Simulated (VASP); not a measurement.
# MnAs: structure and properties in VASP, part 2 of 3

How well does r2SCAN reproduce what experiment finds for MnAs? The cell is relaxed first, and properties follow on it. The start is a computed cell from the Materials Project.

VASP 6.6.1, plane waves and PAW; the level of theory is named at each step.

Still holding for the runs below: The magnetic order is the lowest of the few collinear ones that converged above; longer or canted patterns were not tried.

So far, largest spin moment in the PAW sphere (μB): step 2 (magnetic order: ferromagnetic) 3.78; step 4 (magnetic order: antiferromagnetic, q = (0, 0, 1/2)) 3.69; step 5 (magnetic order: antiferromagnetic, q = (1/2, 1/2, 1/2)) 3.71; step 6 (magnetic order: antiferromagnetic, q = (1/2, 1/2, 0)) 3.65; step 8 (relaxing cell and atoms (r2SCAN)) 3.78. The relaxed cell has a = 3.743, c = 5.711 Å (conventional setting).

### 9. Single point with fields (r2SCAN)

A single point on the relaxed cell gives a clean self-consistent state, with density, ELF and potential written out.

The input, INCAR:

```
SYSTEM = MnAs
PREC = Accurate
ENCUT = 400
EDIFF = 1E-06
NELM = 100
ISMEAR = 0
SIGMA = 0.05
LREAL = .FALSE.
ALGO = Normal
METAGGA = R2SCAN
LASPH = .TRUE.
NBANDS = 31
ISPIN = 2
MAGMOM = 3.78 3.78 -0.17 -0.17
LMAXMIX = 4
LORBIT = 11
LWAVE = .FALSE.
LCHARG = .TRUE.
ISIF = 2
LELF = .TRUE.
LVHAR = .TRUE.
```

The input, POSCAR:

```
MnAs
1.0
    3.7429966838      0.0000000000      0.0000000000
   -1.8714983419      3.2415302144      0.0000000000
    0.0000000000      0.0000000000      5.7110416958
Mn As
2 2
Direct
    0.0000000000      0.0000000000      0.0000000000
    0.0000000000      0.0000000000      0.5000000000
    0.6666666700      0.3333333300      0.7500000000
    0.3333333300      0.6666666700      0.2500000000
```

The input, KPOINTS:

```
Automatic mesh
0
Gamma
7 7 4
0 0 0
```

Potentials, in the order of the species: Mn_pv and As (PBE family, release 64).

The run is started by

```console
mpirun -np 8 vasp_std
```

It took 78 s on 8 MPI ranks of AMD EPYC 7R43, shared host; peak memory 0.74 GiB; 8.2 min of CPU time.

With spin, VASP writes an ELF for each channel.

This step gave:

```
bands                   : 32
free energy (TOTEN)     : -60.8614 eV
energy at zero smearing : -60.8604 eV
pressure                : 0.04199 GPa
```

Valence electrons inside each PAW sphere by angular momentum. Sphere charges, by row:

| atom | s (e) | p (e) | d (e) | tot (e) |
| --- | --- | --- | --- | --- |
| Mn1 | 0.297 | 6.245 | 4.972 | 11.52 |
| Mn2 | 0.297 | 6.245 | 4.972 | 11.52 |
| As3 | 1.236 | 1.577 | 0.042 | 2.855 |
| As4 | 1.236 | 1.577 | 0.042 | 2.855 |

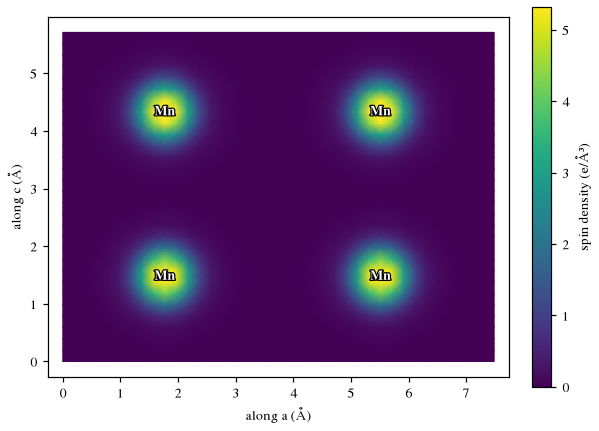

Spin density in the ac plane at fractional y = 0.000, with atoms of Mn within 0.2 Å of it. The map starts off the cell's origin, so that atoms lie inside it.

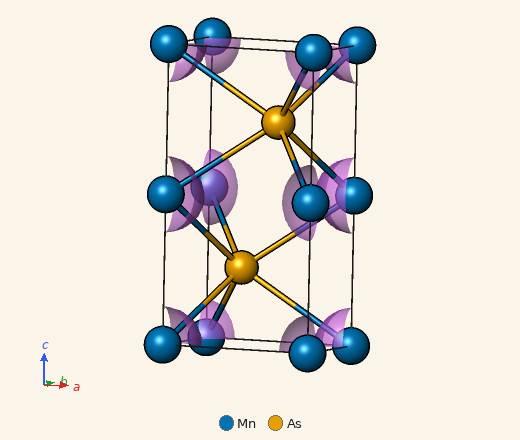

Surface of spin density = 0.55 e/Å³, which holds about 70 % of the integral of its size. Bonds to atoms that aren't drawn are left out.

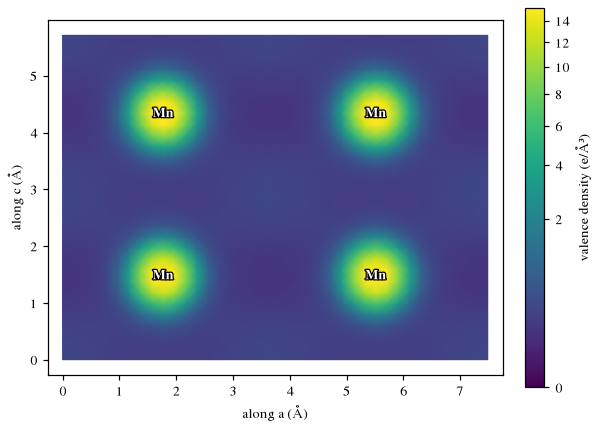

Valence density in the ac plane at fractional y = 0.000, with atoms of Mn within 0.2 Å of it. It is the smooth field of the valence electrons, not physical close to the nuclei. The map starts off the cell's origin, so that atoms lie inside it. The colour scale is stretched toward low values.

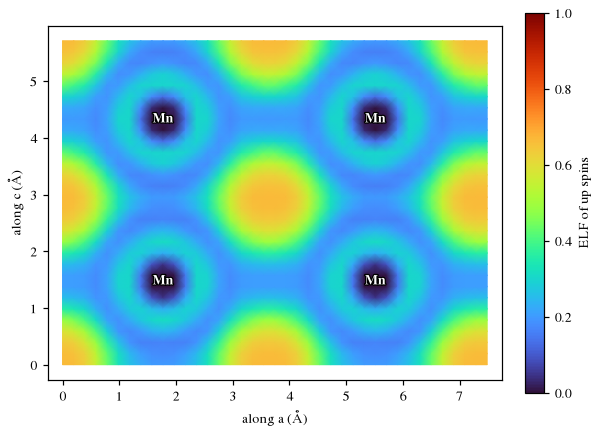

ELF of up spins in the ac plane at fractional y = 0.000, with atoms of Mn within 0.2 Å of it. It is the smooth field of the valence electrons, not physical close to the nuclei. The map starts off the cell's origin, so that atoms lie inside it.

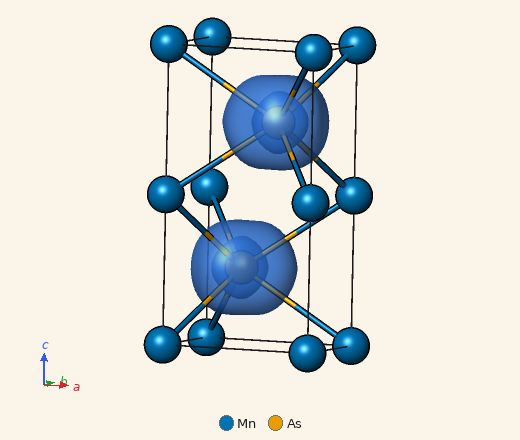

Surface of ELF of up spins = 0.76. Bonds to atoms that aren't drawn are left out.

In this run the pressure is 0.04 GPa, small enough to go on.

### 10. Band structure (r2SCAN)

The mesh alone shows little of the dispersion and can miss band extrema, so KPOINTS_OPT adds a path through the symmetry points after the self-consistent cycle.

The input, INCAR:

```
SYSTEM = MnAs
PREC = Accurate
ENCUT = 400
EDIFF = 1E-06
NELM = 100
ISMEAR = 0
SIGMA = 0.05
LREAL = .FALSE.
ALGO = Normal
METAGGA = R2SCAN
LASPH = .TRUE.
NBANDS = 39
ISPIN = 2
MAGMOM = 3.779 3.779 -0.168 -0.168
LMAXMIX = 4
LORBIT = 11
LWAVE = .FALSE.
LCHARG = .FALSE.
KPAR = 8
```

POSCAR is that of step 9.

KPOINTS is that of step 9.

The input, KPOINTS_OPT:

```
Line mode
16
Line-mode
Reciprocal
  0.00000000   0.00000000   0.00000000 GAMMA
  0.50000000   0.00000000   0.00000000 M

  0.50000000   0.00000000   0.00000000 M
  0.33333333   0.33333333   0.00000000 K

  0.33333333   0.33333333   0.00000000 K
  0.00000000   0.00000000   0.00000000 GAMMA

  0.00000000   0.00000000   0.00000000 GAMMA
  0.00000000   0.00000000   0.50000000 A

  0.00000000   0.00000000   0.50000000 A
  0.50000000   0.00000000   0.50000000 L

  0.50000000   0.00000000   0.50000000 L
  0.33333333   0.33333333   0.50000000 H

  0.33333333   0.33333333   0.50000000 H
  0.00000000   0.00000000   0.50000000 A

  0.50000000   0.00000000   0.50000000 L
  0.50000000   0.00000000   0.00000000 M

  0.33333333   0.33333333   0.00000000 K
  0.33333333   0.33333333   0.50000000 H
```

The run is started by

```console
mpirun -np 8 vasp_std
```

The job ended after 4.2 min (8 MPI ranks; peak memory 2 GiB).

Spin-orbit coupling is off here; it would split degenerate levels.

Numbers from this step:

```yaml
bands: 39
pressure: 0.04190 GPa
```

Spin up. The electronic bands at the labelled points (eV, zero at the Fermi level; # counts the bands kept):

| point | #11 | #12 | #13 | #14 | #15 | #16 | #17 | #18 |
| --- | --- | --- | --- | --- | --- | --- | --- | --- |
| Γ | -1.64 | 0.31 | 0.31 | 1.38 | 2.33 | 2.33 | 3.82 | 4.96 |
| M | -2.98 | -2.79 | -2.39 | -1.50 | 0.39 | 2.67 | 4.57 | 4.73 |
| K | -3.10 | -2.81 | -1.07 | -1.07 | -0.43 | -0.43 | 2.56 | 8.50 |
| Γ | -1.64 | 0.31 | 0.31 | 1.38 | 2.33 | 2.33 | 3.82 | 4.96 |
| A | -1.67 | -1.67 | 1.60 | 1.60 | 1.60 | 1.60 | 5.40 | 5.40 |
| L | -3.02 | -3.02 | -0.05 | -0.05 | 0.78 | 0.78 | 4.00 | 4.00 |
| H | -2.55 | -2.55 | -2.43 | -2.43 | 2.31 | 2.31 | 5.60 | 5.60 |
| A | -1.67 | -1.67 | 1.60 | 1.60 | 1.60 | 1.60 | 5.40 | 5.40 |
| jump to L | -3.02 | -3.02 | -0.05 | -0.05 | 0.78 | 0.78 | 4.00 | 4.00 |
| M | -2.98 | -2.79 | -2.39 | -1.50 | 0.39 | 2.67 | 4.57 | 4.73 |
| jump to K | -3.10 | -2.81 | -1.07 | -1.07 | -0.43 | -0.43 | 2.56 | 8.50 |
| H | -2.55 | -2.55 | -2.43 | -2.43 | 2.31 | 2.31 | 5.60 | 5.60 |

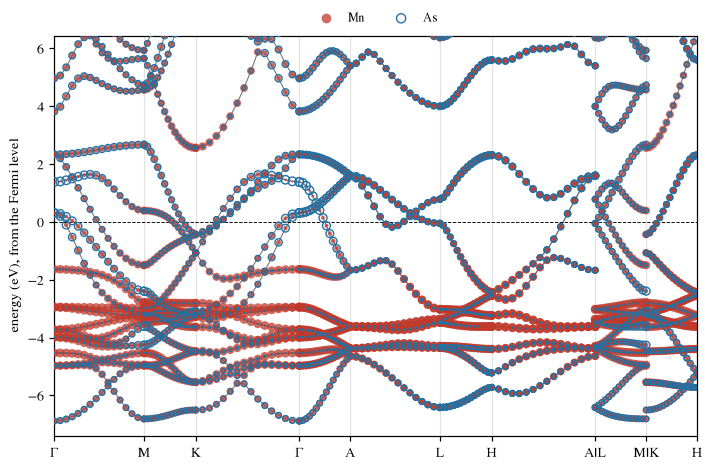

Electronic bands along the path; dots are coloured as in the legend, and their area grows with the weight.

Spin down. The electronic bands at the labelled points (eV, zero at the Fermi level; # counts the bands kept):

| point | #3 | #4 | #5 | #6 | #7 | #8 | #9 | #10 |
| --- | --- | --- | --- | --- | --- | --- | --- | --- |
| Γ | -2.96 | -0.73 | 0.17 | 0.17 | 0.45 | 0.45 | 0.53 | 0.53 |
| M | -3.66 | -3.25 | -2.79 | -2.44 | -0.92 | 1.23 | 1.37 | 1.45 |
| K | -4.46 | -3.24 | -3.24 | -3.14 | 0.51 | 1.32 | 1.32 | 1.60 |
| Γ | -2.96 | -0.73 | 0.17 | 0.17 | 0.45 | 0.45 | 0.53 | 0.53 |
| A | -2.06 | -2.06 | -2.06 | -2.06 | 1.06 | 1.06 | 1.06 | 1.06 |
| L | -2.61 | -2.61 | -2.50 | -2.50 | 0.43 | 0.43 | 1.64 | 1.64 |
| H | -4.84 | -4.84 | -2.27 | -2.27 | 1.14 | 1.14 | 1.16 | 1.16 |
| A | -2.06 | -2.06 | -2.06 | -2.06 | 1.06 | 1.06 | 1.06 | 1.06 |
| jump to L | -2.61 | -2.61 | -2.50 | -2.50 | 0.43 | 0.43 | 1.64 | 1.64 |
| M | -3.66 | -3.25 | -2.79 | -2.44 | -0.92 | 1.23 | 1.37 | 1.45 |
| jump to K | -4.46 | -3.24 | -3.24 | -3.14 | 0.51 | 1.32 | 1.32 | 1.60 |
| H | -4.84 | -4.84 | -2.27 | -2.27 | 1.14 | 1.14 | 1.16 | 1.16 |

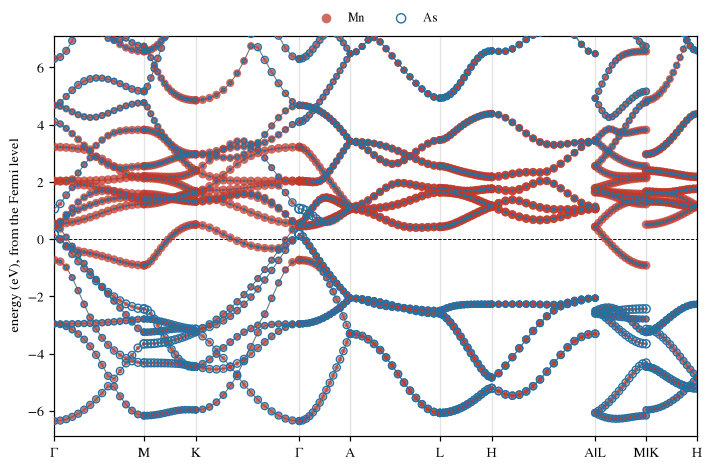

Electronic bands along the path; dots are coloured as in the legend, and their area grows with the weight.

There is no gap at this level.

### 11. Density of states (r2SCAN)

A density of states needs more k-points than a total energy; ISMEAR = -5 takes tetrahedra, and LORBIT projects the states on the PAW spheres. The mesh is finer than in the run before.

INCAR: that of step 10 with these lines changed.

```diff
@@ -5,3 +5,3 @@
 NELM = 100
-ISMEAR = 0
+ISMEAR = -5
 SIGMA = 0.05
@@ -19 +19,2 @@
 KPAR = 8
+NEDOS = 2001
```

POSCAR is that of step 10.

The input, KPOINTS:

```
Automatic mesh
0
Gamma
10 10 6
0 0 0
```

The run is started by

```console
mpirun -np 8 vasp_std
```

Elapsed: 2.7 min, on 8 MPI ranks; peak memory 2.2 GiB; 17 min of CPU time.

With tetrahedra the forces and stress of a metal are not exact derivatives of the energy.

This step gave:

```yaml
scf_cycles: 18
irreducible_k_points: 56
free_energy_toten: -60.8629 eV
fermi_energy: 6.679 eV
pressure: 0.1198 GPa
moment_of_the_cell_from_the_last_line_of_the_log: 7.373 μB
dos_at_the_fermi_level: 1.568 states/eV/cell
```

The density of states has structure finer than the step of the table below, so its rows give means over 1 eV, whole bins alone (the curve runs from -12.0 to 5.60 eV). Peaks (eV: height): total up -11.2: 2.55, -4.3: 5.00, -3.3: 6.91, -1.7: 1.98; total down -2.2: 3.21, 1.6: 7.32, 2.2: 5.04, 2.8: 4.16; Mn d up -4.3: 3.39, -3.3: 6.07; Mn d down 1.6: 6.09, 2.2: 4.32, 2.8: 3.14, 3.3: 1.54; As p up -4.6: 0.451, -4.1: 0.478, 0.9: 0.418, 1.9: 0.462.

States under -12.0 eV and over 5.6 eV are left out. Density of states against energy, zero at the Fermi level; means over each step; 7 of 12 lines; values in states/eV/cell:

| energy (eV) | total up | total down | Mn d up | Mn d down | As p up | As p down | Mn p up |
| --- | --- | --- | --- | --- | --- | --- | --- |
| -11 | 1.05 | 0.700 | 0.0526 | 0.0232 | 0.00188 | 9.6e-4 | 0.0210 |
| -10 | 0 | 0 | 0 | 0 | 0 | 0 | 0 |
| -9 | 0 | 0 | 0 | 0 | 0 | 0 | 0 |
| -8 | 0 | 0 | 0 | 0 | 0 | 0 | 0 |
| -7 | 0.0759 | 0 | 0.0142 | 0 | 0.0143 | 0 | 8.2e-4 |
| -6 | 1.24 | 0.522 | 0.291 | 0.0246 | 0.239 | 0.135 | 0.0287 |
| -5 | 2.09 | 1.03 | 1.15 | 0.0670 | 0.268 | 0.283 | 0.0323 |
| -4 | 3.95 | 0.851 | 2.78 | 0.0792 | 0.299 | 0.249 | 0.0763 |
| -3 | 3.53 | 1.88 | 3.01 | 0.372 | 0.0969 | 0.577 | 0.0231 |
| -2 | 1.37 | 1.49 | 0.813 | 0.412 | 0.170 | 0.448 | 0.0474 |
| -1 | 0.948 | 0.248 | 0.402 | 0.0958 | 0.181 | 0.0566 | 0.0440 |
| 0 | 0.846 | 0.736 | 0.280 | 0.494 | 0.211 | 0.0300 | 0.0452 |
| 1 | 1.12 | 2.35 | 0.308 | 1.83 | 0.347 | 0.0439 | 0.0492 |
| 2 | 0.826 | 3.68 | 0.219 | 3.03 | 0.301 | 0.112 | 0.0204 |
| 3 | 0.0398 | 2.02 | 0.00406 | 1.45 | 0.00353 | 0.176 | 0.00138 |
| 4 | 0.342 | 1.19 | 0.0195 | 0.706 | 0.0299 | 0.197 | 0.0208 |
| 5 | 0.857 | 0.229 | 0.0580 | 0.0383 | 0.0702 | 0.0161 | 0.0651 |

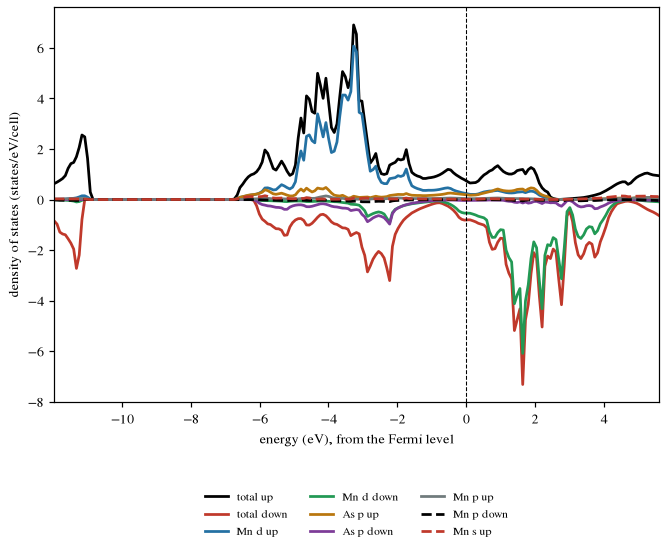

Density of states, plotted against energy. Down spins are drawn negative.

The finer mesh and the other smearing move the Fermi level by -0.07 eV from the 7×7×4 run, one measure of the sampling error in the zero of the bands above. Of the states within 0.3 eV of the Fermi level, the largest shares in the PAW spheres are Mn d 49 % and As p 15 %. The rest lies in smaller channels or between the spheres.

### 12. Zone-centre phonons (r2SCAN)

Zone-centre modes test whether the atoms sit at a minimum within this cell. IBRION = 6 takes the force constants from differences of forces between displaced cells, so the forces must be tight.

The input, INCAR:

```
SYSTEM = MnAs
PREC = Accurate
ENCUT = 400
EDIFF = 1E-08
NELM = 100
ISMEAR = 1
SIGMA = 0.2
LREAL = .FALSE.
ALGO = Normal
METAGGA = R2SCAN
LASPH = .TRUE.
NBANDS = 31
ISPIN = 2
MAGMOM = 3.779 3.779 -0.168 -0.168
LMAXMIX = 4
LORBIT = 11
LWAVE = .FALSE.
LCHARG = .FALSE.
KPAR = 8
IBRION = 6
NFREE = 2
POTIM = 0.015
ISIF = 2
NSW = 1
```

POSCAR is that of step 11.

The input, KPOINTS:

```
Automatic mesh
0
Gamma
12 12 7
0 0 0
```

The run is started by

```console
mpirun -np 8 vasp_std
```

Wall time 39 min (8 MPI ranks); peak memory 8 GiB; 4.7 h of CPU time.

The last energy, forces, stress and levels in OUTCAR belong to the last displaced cell, not to the cell of POSCAR.

This step gave:

| Quantity | Value |
| --- | --- |
| bands | 31 |
| irreducible k-points | 76 |
| pressure of the cell | 0.1148 GPa |
| largest force of the cell | 0 eV/Å |

(Continued in part 3 of 3.)

[Lines on the potential files, build, host, timing and source positions are cut from VASP's logs without a mark.]

[Logs are printed without paths, hosts, clocks, repeated set-up lines and the standing remarks that a program may print on its own settings, such as how far it seeks lower states.]

[Hosts, paths, dates, database ids (printed as entryN), source tags and the programs' standing remarks are cut or masked in the printed files.]

[A measured line is paired with the nearest computed mode of its activity, which favours agreement.]

[In band tables of VASP the shares of atoms and orbitals are scaled to a sum of 1 inside the atoms' spheres.]
